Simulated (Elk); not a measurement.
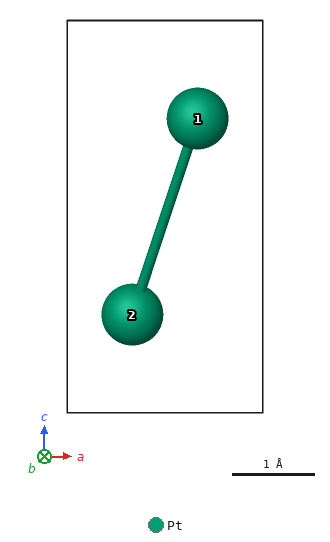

**Figure 1.** The structure as given in the input (ball-and-stick view of the cell of the calculation, along the b axis; atoms are numbered from 1 in the order of the input).

**Single-point calculation, with input and output: Pt**

The run: single-point calculation of Pt (P6₃/mmc, 2 atoms in the cell). Method and program: DFT, PBEsol, all-electron APW+lo, Dirac cores, scalar-relativistic bands; ground state, no spin polarisation (Elk 11.2.3 (patched build)).

The structure derives from a Materials Project entry.

### The input (elk.in)
```
tasks
  0

xctype
  22

rgkmax
  7.5

gmaxvr
  14.0

lmaxapw
  9

lmaxo
  7

lmaxi
  2

nrmtscf
  1.5

lradstp
  4

nempty
  5

epspot
  1e-06

epsengy
  0.0001

maxscl
  150

swidth
  0.002

sppath
  './'

avec
  5.21690193550 0.00000000000 0.00000000000
  -2.60845096775 4.51796960519 0.00000000000
  0.00000000000 0.00000000000 9.05582081251

atoms
  1
  'Pt.in'
  2
  0.666666666667 0.333333333333 0.750000000000   0.000 0.000 0.000
  0.333333333333 0.666666666667 0.250000000000   0.000 0.000 0.000

ngridk
  12 12 6
```

Run on 2 threads of Arm Neoverse V2, 24 GiB of memory available, shared host.

Command:
```bash
OMP_NUM_THREADS=2 elk
```

### Standard output
```
┌─────────────────────────────────┐
│ Elk code version 11.2.3 started │
└─────────────────────────────────┘

Info(readinput): the functional depends on the density's gradient
 twice the muffin-tin radial points are taken where nrmtscf is not given

┌──────────────────┐
│ Current task : 0 │
└──────────────────┘

Info(findsymcrys): atomic basis shift (lattice) :
  0.5000000000       0.000000000      0.5000000000
See GEOMETRY.OUT for new atomic positions

Warning(gndstate): core states of species 1 leak from the muffin-tin :   0.1241745225E-02

┌──────────────────┐
│ Elk code stopped │
└──────────────────┘
```

### INFO.OUT (set-up, first and last loops)
```
┌─────────────────────────┐
│ Elk code version 11.2.3 │
└─────────────────────────┘

All units are atomic (Hartree, Bohr, etc.)

┌─────────────────────────────────────────────────┐
│ Ground-state run starting from atomic densities │
└─────────────────────────────────────────────────┘

Lattice vectors :
   5.216901936       0.000000000       0.000000000
  -2.608450968       4.517969605       0.000000000
   0.000000000       0.000000000       9.055820813

Reciprocal lattice vectors :
   1.204390150      0.6953549776      -0.000000000
   0.000000000       1.390709955       0.000000000
   0.000000000      -0.000000000      0.6938283605

Unit cell volume      :    213.4439250
Brillouin zone volume :    1.162132927

Muffin-tin inner radius fraction :   0.1000000000E-01

Nuclei treated as point charges

Species : 1 (Pt)
 parameters loaded from : Pt.in
 name : platinum
 nuclear charge    :   -78.00000000
 electronic charge :    78.00000000
 atomic mass :    355605.4401
 muffin-tin radius :    2.400000000
 number of radial points in muffin-tin :   1049
 inner part over the whole radius :   0.9852017624E-02
 number on inner part of muffin-tin    :    757
 approximate nuclear radius :   0.1029052813E-03
 number of mesh points to nuclear radius :    413
 atomic positions (lattice), magnetic fields (Cartesian) :
  1 :   0.16666667  0.33333333  0.25000000    0.00000000  0.00000000  0.00000000
  2 :  -0.16666667 -0.33333333 -0.25000000    0.00000000  0.00000000  0.00000000

Total number of atoms per unit cell :    2
Total muffin-tin volume :    115.8116716
 ratio of muffin-tin to unit cell volume :   0.5425859348

Spin treatment :
 spin-unpolarised

Number of Bravais lattice symmetries :   24
Number of crystal symmetries         :   24
Crystal has inversion symmetry
Real symmetric eigensolver will be used

k-point grid :     12    12     6
k-point offset :    0.000000000       0.000000000       0.000000000
k-point set is reduced with full crystal symmetry group
Total number of k-points :       76

Muffin-tin radius times maximum |G+k| :    7.500000000
 using average radius
Maximum |G+k| for APW functions       :    3.125000000
Maximum (1/2)|G+k|²                   :    4.882812500
Maximum |G| for potential and density :    14.00000000
Constant for pseudocharge density :    8
 order of it for each species :   15
 order of it for pair densities of each species (exact exchange by exxq0 0: 16) :   11
Radial integration step length :    4

G-vector grid sizes :     24    24    42
Number of G-vectors :     9935

Maximum angular momentum used for
 APW functions            :    9
 outer part of muffin-tin :    7
 inner part of muffin-tin :    2

Total nuclear charge    :   -156.0000000
Total core charge       :    96.00000000
Total valence charge    :    60.00000000
Total excess charge     :    0.000000000
Total electronic charge :    156.0000000

Effective Wigner radius, rₛ :   0.6886896089

Number of empty states         :     10
Total number of valence states :     41
Total number of core states    :     96

Third-order local-orbitals added for an l without core states : T
Total number of local-orbitals :     76

Exchange-correlation functional :     22     0     0
 PBEsol, Phys. Rev. Lett. 100, 136406 (2008)
 gradient requirement :    1
 generalised gradient approximation (GGA)

Smearing type :    3
 Fermi-Dirac
Smearing width :   0.2000000000E-02
Effective electronic temperature (K) :    631.5500496

Mixing type :    3
 Broyden mixing, J. Phys. A: Math. Gen. 17, L317 (1984)

Kohn-Sham potential initialised from atomic data

┌──────────────────────────────┐
│ Self-consistent loop started │
└──────────────────────────────┘

┌─────────────────┐
│ Loop number : 1 │
└─────────────────┘

Energies :
 Fermi                       :     0.26249433328397
 sum of occupied eigenvalues :     -22665.958043180
 electron kinetic            :      42187.901829942
 core electron kinetic       :      40553.405643891
 Coulomb                     :     -78368.401703125
 Coulomb potential           :     -63939.572687219
 nuclear-nuclear             :     -3702.4984628600
 electron-nuclear            :     -85481.433434312
 Hartree                     :      10815.530194047
 Madelung                    :     -46398.615359515
 xc potential                :     -914.28718590294
 exchange                    :     -692.68620595612
 correlation                 :     -10.743747082079
 electron entropic           :    -0.13261868233996E-02
 total energy                :     -36883.931152408

Charges :
 core                        :    96.00000000
 valence                     :    60.00000000
 interstitial                :    4.300782128
 muffin-tins (core leakage)
  species : 1 (Pt)
   atom 1                    :    75.84960894     (  0.1369644788E-02)
   atom 2                    :    75.84960894     (  0.1369644788E-02)
 total in muffin-tins        :    151.6992179
 total calculated charge     :    155.9955828
 total charge                :    156.0000000
 error                       :   0.4417216732E-02

[... loops left out ...]

┌──────────────────┐
│ Loop number : 16 │
└──────────────────┘

Energies :
 Fermi                       :     0.41321268711417
 sum of occupied eigenvalues :     -22649.437843052
 electron kinetic            :      42203.557427465
 core electron kinetic       :      40555.443492810
 Coulomb                     :     -78382.482443773
 Coulomb potential           :     -63925.361927266
 nuclear-nuclear             :     -3702.4984628600
 electron-nuclear            :     -85524.939824300
 Hartree                     :      10844.955843386
 Madelung                    :     -46419.801480140
 xc potential                :     -927.63334325033
 exchange                    :     -693.45413076022
 correlation                 :     -10.746997111734
 electron entropic           :    -0.15633017029614E-02
 total energy                :     -36883.127707483

Charges :
 core                        :    96.00000000
 valence                     :    60.00000000
 interstitial                :    3.864443684
 muffin-tins (core leakage)
  species : 1 (Pt)
   atom 1                    :    76.06777816     (  0.1241745225E-02)
   atom 2                    :    76.06777816     (  0.1241745225E-02)
 total in muffin-tins        :    152.1355563
 total calculated charge     :    155.9958606
 total charge                :    156.0000000
 error                       :   0.4139394461E-02

┌──────────────────────────────┐
│ Self-consistent loop stopped │
└──────────────────────────────┘

Warning : core states of species 1 leak from the muffin-tin :   0.1241745225E-02

Wrote STATE.OUT
```

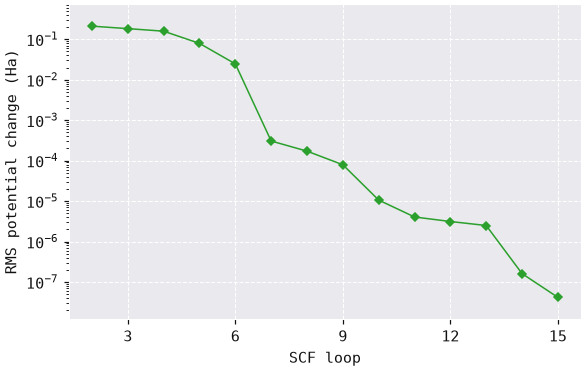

**Figure 2.** Convergence of the self-consistent field: RMS potential change against the SCF loop. The residual falls at every step.

### Summary

- outcome: converged
- space group (tolerance 0.01 Å): P6₃/mmc (194)
- total energy: −36883.127707 hartree
- Fermi energy: 0.413213 hartree
- wall time: 14 s (CPU time 25 s)
- peak memory: 0.07 GiB

Warnings of the run: core states of species 1 leak from the muffin-tin. Spin–orbit coupling is left out, which matters for Pt.
